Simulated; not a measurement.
## CH$_{8}$OSi$_{28}$: geometry relaxation (part 1 of 4)

CH$_{8}$OSi$_{28}$ (slab, 38 atoms in the cell), computed with DFT PBE, scalar-relativistic, plane waves, PAW, no spin polarisation.

The structure derives from an entry of the Crystallography Open Database. The input holds or restrains some coordinates. Forces given for the steps count only the free coordinates. Figures and captions count atoms from 1; the log counts them from 0 in places.

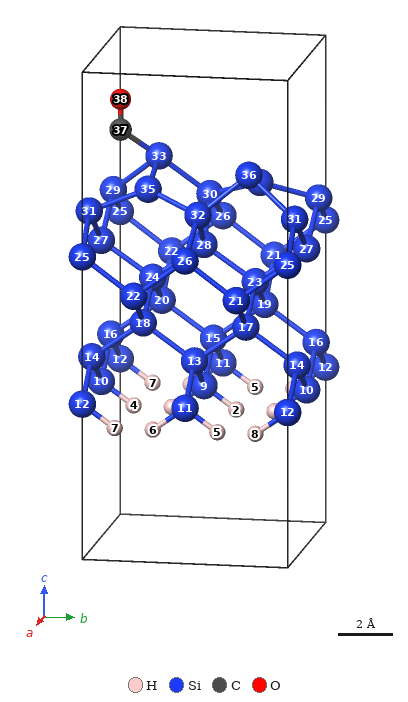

**Figure 1.** The starting structure (ball-and-stick view of the cell of the calculation, with the vacuum cut short, seen slightly off an axis; atoms are numbered from 1 in the order of the input). An atom can appear more than once, as a periodic image.

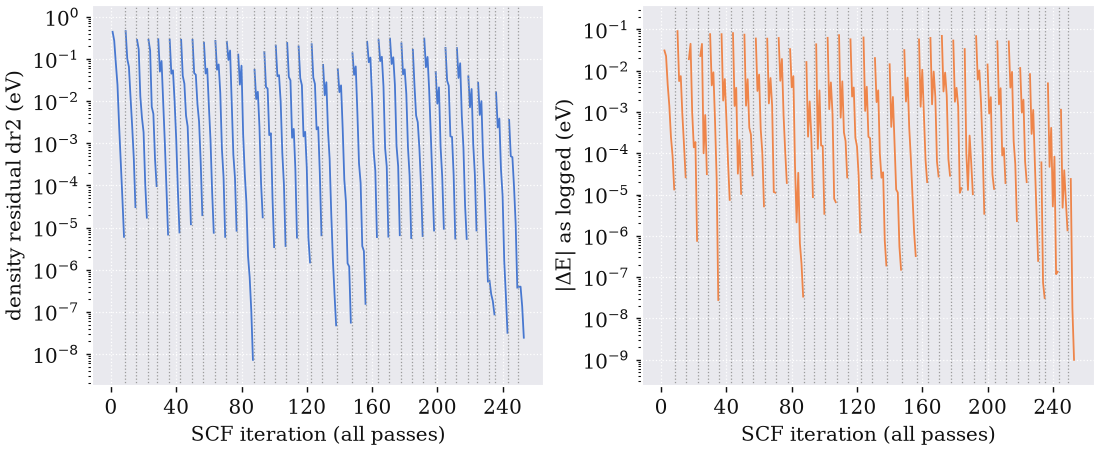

**Figure 2.** Convergence of the self-consistent field: density residual dr2 and size of the energy change against the SCF iteration. The dotted lines part the SCF passes of the relaxation: geometry steps, rejected trials and re-solves on a re-selected basis. The 36 passes take 4 to 10 iterations each, 253 in all.

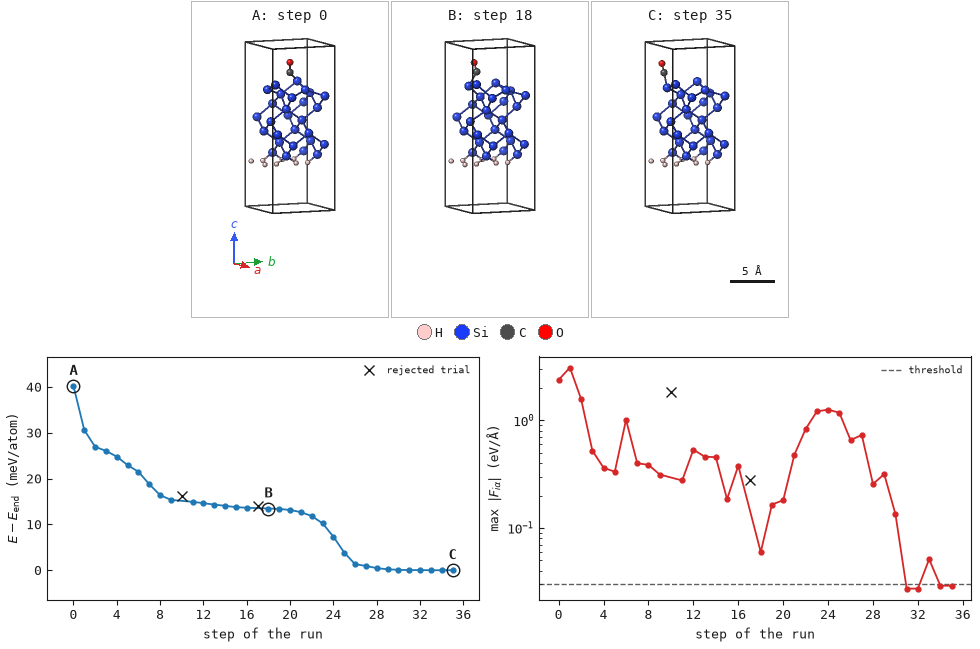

**Figure 3.** Frames of the restrained relaxation (ball-and-stick view of the cell of the calculation, with the vacuum cut short (origin shifted), seen slightly off an axis) above the curves, on which the letters mark them (the first geometry is step 0 here and step 1 in the log).

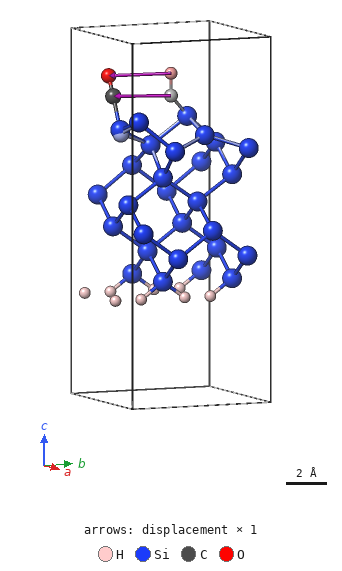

**Figure 4.** Start (faint) and end (solid) with the displacements as pink arrows, at true length (ball-and-stick view of the cell of the calculation, with the vacuum cut short (origin shifted), seen slightly off an axis). The energy falls by 40.2 meV per atom in 35 geometry steps. Largest force component: 2.4 eV/Å at the start, 0.029 eV/Å at the end. The line search rejected the trial steps at points 10, 17 (counted from 0) and went back. O38 moves most: 3.29 Å. By element the largest moves are O 3.29 Å, C 2.96 Å, Si 0.22 Å. H stays in place. The cell stays as it was. Distances before and after: Si33–C37 1.927 → 4.075 Å, Si34–C37 3.247 → 1.858 Å, Si34–Si36 2.361 → 2.447 Å, Si29–Si34 2.349 → 2.409 Å. New bonds form: Si34–C37 (3.25 → 1.86 Å). Bonds break: Si33–C37 (1.93 → 4.08 Å). Among the angles that change: Si28–Si30–Si34 81.6° → 86.7°, Si29–Si34–Si30 121.4° → 117.1°, Si33–Si30–Si34 112.8° → 109.1°. (Atoms are counted from 1 in the order of the input.)

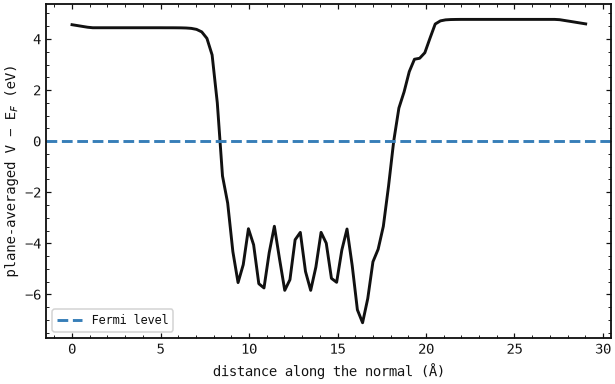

**Figure 5.** Plane average of the electrostatic potential energy of an electron across the cell, from the Fermi level. The vacuum level lies 4.77 eV above the Fermi level on the upper side and 4.44 eV on the lower.

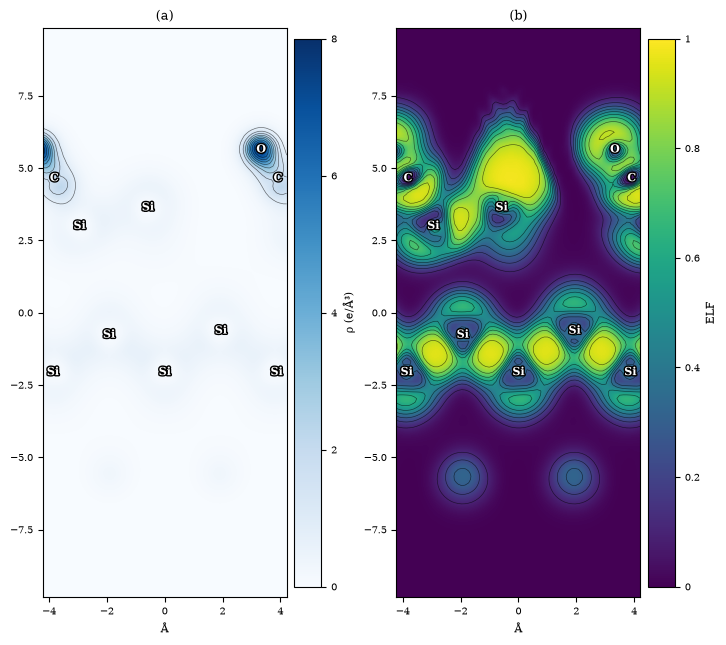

**Figure 6.** (a) valence pseudo-density; (b) ELF on the (010) plane of the calculation cell, a cut from vacuum to vacuum. Atoms in the plane: Si, C and O. C–O (1.15 Å): the density is about 3.9 e/Å³ at the midpoint; the ELF peaks at about 0.85 between the atoms (inside overlapping PAW spheres, so only a guide) (a double or triple bond). Si–Si (2.41 Å): ρ at the midpoint is about 0.53 e/Å³, a local maximum along the line; the ELF peaks at about 0.95 between the atoms (a shared electron pair). The density dies away to nearly zero in the vacuum. In a PAW calculation such maps are meaningful between the atoms, not at the nuclei.

The input and output of the run follow.

Input file
```yaml
crystal:
  lattice:
    - [7.735290903, 0.0, 0.0]
    - [0.0, 7.735290903, 0.0]
    - [0.0, 0.0, 29.3148409779]
  atoms:
    - { symbol: H, position: [0.5, 0.3427227863, 0.2899555214] }
    - { symbol: H, position: [0.5, 0.6572772137, 0.2899555214] }
    - { symbol: H, position: [0.5, 0.8427227863, 0.2899555214] }
    - { symbol: H, position: [0.5, 0.1572772137, 0.2899555214] }
    - { symbol: H, position: [0.0, 0.6572772137, 0.2899555214] }
    - { symbol: H, position: [0.0, 0.3427227863, 0.2899555214] }
    - { symbol: H, position: [0.0, 0.1572772137, 0.2899555214] }
    - { symbol: H, position: [0.0, 0.8427227863, 0.2899555214] }
    - { symbol: Si, position: [0.5, 0.5, 0.3193033183] }
    - { symbol: Si, position: [0.5, 0.0, 0.3193033183] }
    - { symbol: Si, position: [0.0, 0.5, 0.3193033183] }
    - { symbol: Si, position: [0.0, 0.0, 0.3193033183] }
    - { symbol: Si, position: [0.75, 0.5, 0.3659492873] }
    - { symbol: Si, position: [0.75, 0.0, 0.3659492873] }
    - { symbol: Si, position: [0.25, 0.5, 0.3659492873] }
    - { symbol: Si, position: [0.25, 0.0, 0.3659492873] }
    - { symbol: Si, position: [0.75, 0.75, 0.4125952563] }
    - { symbol: Si, position: [0.75, 0.25, 0.4125952563] }
    - { symbol: Si, position: [0.25, 0.75, 0.4125952563] }
    - { symbol: Si, position: [0.25, 0.25, 0.4125952563] }
    - { symbol: Si, position: [0.0012546169, 0.75, 0.4616440042] }
    - { symbol: Si, position: [-0.0012546169, 0.25, 0.4616440042] }
    - { symbol: Si, position: [0.5012234057, 0.75, 0.4568334815] }
    - { symbol: Si, position: [0.4987765943, 0.25, 0.4568334815] }
    - { symbol: Si, position: [0.0, 0.0, 0.5101541363] }
    - { symbol: Si, position: [0.0, 0.5, 0.5101541363] }
    - { symbol: Si, position: [0.5, 0.0, 0.5021695418] }
    - { symbol: Si, position: [0.5, 0.5, 0.5021695418] }
    - { symbol: Si, position: [0.2623450137, 0.0147975628, 0.5540007523] }
    - { symbol: Si, position: [0.2623450137, 0.4852024372, 0.5540007523] }
    - { symbol: Si, position: [0.7376549863, -0.0147975628, 0.5540007523] }
    - { symbol: Si, position: [0.7376549863, 0.5147975628, 0.5540007523] }
    - { symbol: Si, position: [0.331995227, 0.25, 0.6044396988] }
    - { symbol: Si, position: [0.3793964585, 0.75, 0.5782062274] }
    - { symbol: Si, position: [0.6206035415, 0.25, 0.5782062274] }
    - { symbol: Si, position: [0.668004773, 0.75, 0.6044396988] }
    - { symbol: C, position: [0.443998409, 0.0833333333, 0.643327851] }
    - { symbol: O, position: [0.443998409, 0.0833333333, 0.6825571275] }
basis:
  ecutwfc: 420
kpoints:
  mp_grid: { grid: [4, 4, 1] }
hamiltonian:
  xc: pbe
scf:
  occupations: { method: gaussian, width: 0.05 }
output:
  forces: true
  eigenvalues: true
  write_density: true
  write_potential: true
  elf: true
  volumetric_format: npy
relax:
  adjacent_minimum: "off"
  f_tol: 0.03
  max_steps: 70
  constraints:
    - { sites: [0, 1, 2, 3, 4, 5, 6, 7, 8, 9, 10, 11, 12, 13, 14, 15, 16, 17, 18, 19] }
efield:
  axis: 3
  dipole_correction: true
```

Command:
```bash
dft run input.yaml --threads 4 --pin off --max-ram 10240MiB --backend cpu --events-out ev --progress --plain --runs-dir out
```

What the program printed
```
Engine: dft, x86_64-unknown-linux-gnu
Pseudopotentials: kind: paw
Pseudopotential: H, paw, valence charge 1, recommended cutoff 420 eV (normal), H.paw
Pseudopotential: Si, paw, valence charge 4, recommended cutoff 420 eV (normal), Si.paw
Pseudopotential: C, paw, valence charge 4, recommended cutoff 420 eV (normal), C.paw
Pseudopotential: O, paw, valence charge 6, recommended cutoff 420 eV (normal), O.paw
Functional definition: PBE
  parameter kappa = 0.804
  parameter beta = 0.06672455060314922
  exchange = pbe_x(kappa = kappa, mu = beta*pi^2/3)
  correlation = pbe_c(beta = beta)
Crystal: 38 atoms, lattice volume = 1754.045 Å³
Basis set: ecut = 420 eV, 34269 PW (Γ), exchange–correlation on 108×108×400 points (8 copies of the dense FFT grid, shifted against one another)
Bands: 103, of which v1, the nominal top of the filled ones, is band 65 counted from 1 (64 counted from 0)
Symmetry: 1 space group operations
Space group: P1 (ITA 1), of the structure as read, at distance tolerance 1.2e-4 Å
k-points: 10 of 16 (time reversal used)
Non-local potential: H, projectors of the file, l = 0: 2, l = 1: 1
Non-local potential: Si, projectors of the file, l = 0: 2, l = 1: 2, l = 2: 2
Non-local potential: C, projectors of the file, l = 0: 2, l = 1: 2, l = 2: 1
Non-local potential: O, projectors of the file, l = 0: 2, l = 1: 2, l = 2: 1
PAW form: soft (Blöchl's): semilocal exchange-correlation on the pseudo side does not see the compensation charge
PAW one-centre angular grid: H, 110 points (default); XC on 64 Gauss nodes
PAW one-centre angular grid: Si, 110 points (default); XC on 64 Gauss nodes
PAW one-centre angular grid: C, 110 points (default); XC on 64 Gauss nodes
PAW one-centre angular grid: O, 110 points (default); XC on 64 Gauss nodes
Initial density: superposition of atomic densities (neutral atoms: chi_scale 0, normalization atom), corrected by the library's trained network
Initial wavefunctions: pseudopotential atomic-orbital guess
Functional: x = pbe(κ = 0.804, μ = 0.2195149727645171), c = pbe(β = 0.06672455060314922)
SCF iter   1: F=—  HF=-18739.095141 eV  |F-HF|=—  |Δ(HF+E_count)|=         —  Δρ=3.23e-3  dr2=4.42e-1  ethr=1.77e-3  p=-0.406 e·Å  D=-4.19e-2 V/Å  ΔV_dip=1.23 eV  dr2_dipole=7.01e-2  V_vac-E_F(+/−)=5.31/4.08 eV  ⟨swp⟩=7.8  Hψ=5771  notcnv=0  defer=146
efield: sawtooth ramp at fractional position 0.9363 (placed from the atoms, in the widest stretch of the axis that holds none; the zero of the levels goes with the place), width 0.1000; the density the first Hamiltonian is built on has a dipole p = -0.406 e·Å; the dipole correction subtracts the counter field D = -4.19e-2 V/Å, which shifts the + side's vacuum level by +1.23 eV against the − side's; the planar-averaged density in the ramp window peaks in size at 1.5e-5 e/Å³
preconditioner: auto → Resta (q_TF=auto, 1.768 Å⁻¹)  ε∞=2.5  [insulator: Δε(μ)=0.361 eV  Ē_g=8.141 eV  σ=0.050 eV  W_gap=1.00  n_scr=156 (ndim 8)  ℏωp=10.0 eV  f_vac=0.578  D(μ)=0.00/eV (n_scr^D=0)  ε∞_Penn≈2.5  vacuum switching on, ρ_ref=4.8e-3 e/Å³]
SCF iter   2: F=—  HF=-18739.064233 eV  |F-HF|=—  |Δ(HF+E_count)|=   3.09e-2  Δρ=1.59e-3  dr2=2.73e-1  ethr=3.40e-4  p=-0.152 e·Å  D=-1.57e-2 V/Å  ΔV_dip=0.46 eV  dr2_dipole=7.22e-2  V_vac-E_F(+/−)=5.13/4.67 eV  ⟨swp⟩=4.0  Hψ=1839  notcnv=0  defer=324
SCF iter   3: F=—  HF=-18739.041701 eV  |F-HF|=—  |Δ(HF+E_count)|=   2.25e-2  Δρ=9.58e-4  dr2=7.87e-2  ethr=2.10e-4  p=-0.298 e·Å  D=-3.08e-2 V/Å  ΔV_dip=0.90 eV  dr2_dipole=3.40e-2  V_vac-E_F(+/−)=5.16/4.26 eV  ⟨swp⟩=2.2  Hψ=1017  notcnv=0  defer=324
SCF iter   4: F=—  HF=-18739.037142 eV  |F-HF|=—  |Δ(HF+E_count)|=   4.56e-3  Δρ=7.15e-4  dr2=2.44e-2  ethr=6.05e-5  p=-0.214 e·Å  D=-2.20e-2 V/Å  ΔV_dip=0.65 eV  dr2_dipole=8.20e-4  V_vac-E_F(+/−)=5.04/4.39 eV  ⟨swp⟩=1.1  Hψ=1195  notcnv=0  defer=319
SCF iter   5: F=—  HF=-18739.035735 eV  |F-HF|=—  |Δ(HF+E_count)|=   1.41e-3  Δρ=2.96e-4  dr2=2.63e-3  ethr=1.88e-5  p=-0.208 e·Å  D=-2.15e-2 V/Å  ΔV_dip=0.63 eV  dr2_dipole=1.35e-5  V_vac-E_F(+/−)=5.03/4.40 eV  ⟨swp⟩=2.4  Hψ=1027  notcnv=0  defer=319
SCF iter   6: F=—  HF=-18739.035981 eV  |F-HF|=—  |Δ(HF+E_count)|=   2.46e-4  Δρ=1.21e-4  dr2=3.66e-4  ethr=2.03e-6  p=-0.201 e·Å  D=-2.07e-2 V/Å  ΔV_dip=0.61 eV  dr2_dipole=3.79e-6  V_vac-E_F(+/−)=5.00/4.40 eV  ⟨swp⟩=2.0  Hψ=1282  notcnv=0  defer=319
SCF iter   7: F=—  HF=-18739.036067 eV  |F-HF|=—  |Δ(HF+E_count)|=   8.57e-5  Δρ=5.42e-5  dr2=5.06e-5  ethr=2.81e-7  p=-0.199 e·Å  D=-2.06e-2 V/Å  ΔV_dip=0.60 eV  dr2_dipole=1.13e-6  V_vac-E_F(+/−)=5.00/4.39 eV  ⟨swp⟩=2.0  Hψ=1426  notcnv=0  defer=319
SCF iter   8: F=-18739.036084 eV  HF=-18739.036080 eV  |F-HF|=3.20e-6  |Δ(HF+E_count)|=   1.33e-5  Δρ=1.74e-5  dr2=6.04e-6  ethr=1.73e-8  p=-0.198 e·Å  D=-2.04e-2 V/Å  ΔV_dip=0.60 eV  dr2_dipole=2.90e-7  V_vac-E_F(+/−)=4.99/4.39 eV  ⟨swp⟩=29.7  Hψ=12982  notcnv=0
SCF 1 converged in 8 iterations: F = -18739.036084 eV  dr2 = 6.04e-6
  Residual-converged pass: ⟨swp⟩=1.1  Hψ=1071  notcnv=0  max |occ|·‖R‖ = 7.0e-9 eV (tolerance 1.0e-8 eV)  dr2=6.04e-6  dr2_onsite=1.02e-7  max |Δocc| = 3.3e-13
  greatest PAW one-centre occupation: 0.891 electrons in one spin orbital (limit 2), on the O atom at site 37 (counted from 0), in its partial waves of l = 0
relax step   1: F+E_penalty+E_count = -18739.03608363 eV  Δ(F+E_penalty+E_count) = +0.000e0 eV  max|allowed force component| = 2.382e0 eV/Å  Δτ_max = 0.0000 Å  (8 SCF iters, dr2 threshold 2.25e-5 eV, accepted)
Initial density: handed on by an earlier stage of this run
Initial wavefunctions: those handed on with the density
iter 1 solved again at ethr=3.56e-4 eV; its pass at ethr=3.10e-3 eV (dr2=4.63e-1 eV) is discarded
SCF iter   1: F=—  HF=-18739.506472 eV  |F-HF|=—  |Δ(HF+E_count)|=         —  Δρ=7.17e-3  dr2=4.59e-1  ethr=3.56e-4  p=-0.198 e·Å  D=-2.04e-2 V/Å  ΔV_dip=0.60 eV  dr2_dipole=1.17e-4  V_vac-E_F(+/−)=5.01/4.41 eV  ⟨swp⟩=1.8  Hψ=3949  notcnv=0  defer=317
efield: sawtooth ramp at fractional position 0.9363 (handed on by an earlier solve), width 0.1000; the density the first Hamiltonian is built on has a dipole p = -0.198 e·Å; the dipole correction subtracts the counter field D = -2.04e-2 V/Å, which shifts the + side's vacuum level by +0.60 eV against the − side's; the planar-averaged density in the ramp window peaks in size at 1.8e-6 e/Å³
preconditioner: auto → Resta (q_TF=auto, 1.768 Å⁻¹)  ε∞=2.5  [insulator: Δε(μ)=0.216 eV  Ē_g=8.119 eV  σ=0.050 eV  W_gap=1.00  n_scr=156 (ndim 8)  ℏωp=10.0 eV  f_vac=0.579  D(μ)=0.04/eV (n_scr^D=0)  ε∞_Penn≈2.5  vacuum switching on, ρ_ref=4.8e-3 e/Å³]
SCF iter   2: F=—  HF=-18739.415611 eV  |F-HF|=—  |Δ(HF+E_count)|=   9.09e-2  Δρ=3.50e-3  dr2=1.00e-1  ethr=3.53e-4  p=-0.227 e·Å  D=-2.34e-2 V/Å  ΔV_dip=0.69 eV  dr2_dipole=1.46e-3  V_vac-E_F(+/−)=5.15/4.46 eV  ⟨swp⟩=2.4  Hψ=1421  notcnv=0  defer=317
SCF iter   3: F=—  HF=-18739.410021 eV  |F-HF|=—  |Δ(HF+E_count)|=   5.59e-3  Δρ=1.86e-3  dr2=6.54e-2  ethr=7.71e-5  p=-0.261 e·Å  D=-2.69e-2 V/Å  ΔV_dip=0.79 eV  dr2_dipole=4.09e-3  V_vac-E_F(+/−)=5.16/4.37 eV  ⟨swp⟩=2.1  Hψ=1420  notcnv=0  defer=320
SCF iter   4: F=—  HF=-18739.402616 eV  |F-HF|=—  |Δ(HF+E_count)|=   7.40e-3  Δρ=4.57e-4  dr2=1.24e-2  ethr=5.03e-5  p=-0.227 e·Å  D=-2.35e-2 V/Å  ΔV_dip=0.69 eV  dr2_dipole=4.10e-3  V_vac-E_F(+/−)=5.16/4.47 eV  ⟨swp⟩=2.0  Hψ=1720  notcnv=0  defer=320
SCF iter   5: F=—  HF=-18739.401762 eV  |F-HF|=—  |Δ(HF+E_count)|=   8.54e-4  Δρ=3.05e-4  dr2=2.54e-3  ethr=9.53e-6  p=-0.258 e·Å  D=-2.66e-2 V/Å  ΔV_dip=0.78 eV  dr2_dipole=8.34e-4  V_vac-E_F(+/−)=5.18/4.40 eV  ⟨swp⟩=1.2  Hψ=1130  notcnv=0  defer=320
SCF iter   6: F=—  HF=-18739.401605 eV  |F-HF|=—  |Δ(HF+E_count)|=   1.57e-4  Δρ=1.42e-4  dr2=4.36e-4  ethr=1.95e-6  p=-0.247 e·Å  D=-2.54e-2 V/Å  ΔV_dip=0.75 eV  dr2_dipole=3.47e-6  V_vac-E_F(+/−)=5.17/4.42 eV  ⟨swp⟩=2.0  Hψ=1390  notcnv=0  defer=320
SCF iter   7: F=-18739.401575 eV  HF=-18739.401579 eV  |F-HF|=4.25e-6  |Δ(HF+E_count)|=   2.62e-5  Δρ=4.57e-5  dr2=3.06e-5  ethr=7.69e-8  p=-0.247 e·Å  D=-2.54e-2 V/Å  ΔV_dip=0.75 eV  dr2_dipole=1.53e-7  V_vac-E_F(+/−)=5.17/4.43 eV  ⟨swp⟩=25.6  Hψ=12337  notcnv=0
SCF 2 converged in 7 iterations: F = -18739.401575 eV  dr2 = 3.06e-5
  greatest PAW one-centre occupation: 0.886 electrons in one spin orbital (limit 2), on the O atom at site 37 (counted from 0), in its partial waves of l = 0
relax step   2: F+E_penalty+E_count = -18739.40157450 eV  Δ(F+E_penalty+E_count) = -3.655e-1 eV  max|allowed force component| = 3.099e0 eV/Å  Δτ_max = 0.1950 Å  (7 SCF iters, dr2 threshold 1.00e-4 eV, accepted)
[... from here on the SCF iterations and repeated set-up lines of each step are left out, up to the last step ...]
SCF 3 converged in 7 iterations: F = -18739.540395 eV  dr2 = 1.72e-5
relax step   3: F+E_penalty+E_count = -18739.54039528 eV  Δ(F+E_penalty+E_count) = -1.388e-1 eV  max|allowed force component| = 1.577e0 eV/Å  Δτ_max = 0.1918 Å  (7 SCF iters, dr2 threshold 1.00e-4 eV, accepted)
SCF 4 converged in 6 iterations: F = -18739.574188 eV  dr2 = 9.66e-5
relax step   4: F+E_penalty+E_count = -18739.57418849 eV  Δ(F+E_penalty+E_count) = -3.379e-2 eV  max|allowed force component| = 5.234e-1 eV/Å  Δτ_max = 0.1943 Å  (6 SCF iters, dr2 threshold 1.00e-4 eV, accepted)
SCF 5 converged in 7 iterations: F = -18739.622035 eV  dr2 = 6.83e-6
relax step   5: F+E_penalty+E_count = -18739.62203473 eV  Δ(F+E_penalty+E_count) = -4.785e-2 eV  max|allowed force component| = 3.627e-1 eV/Å  Δτ_max = 0.2000 Å  (7 SCF iters, dr2 threshold 3.02e-5 eV, accepted)
SCF 6 converged in 7 iterations: F = -18739.692369 eV  dr2 = 7.67e-6
```

Run time: the PBE relaxation behind this (38 atoms in its input) needed 84 min (wall time) on 4 threads of AMD EPYC (Zen 3), with a peak memory of 4.3 GiB. The host was shared, and the program was a development build.
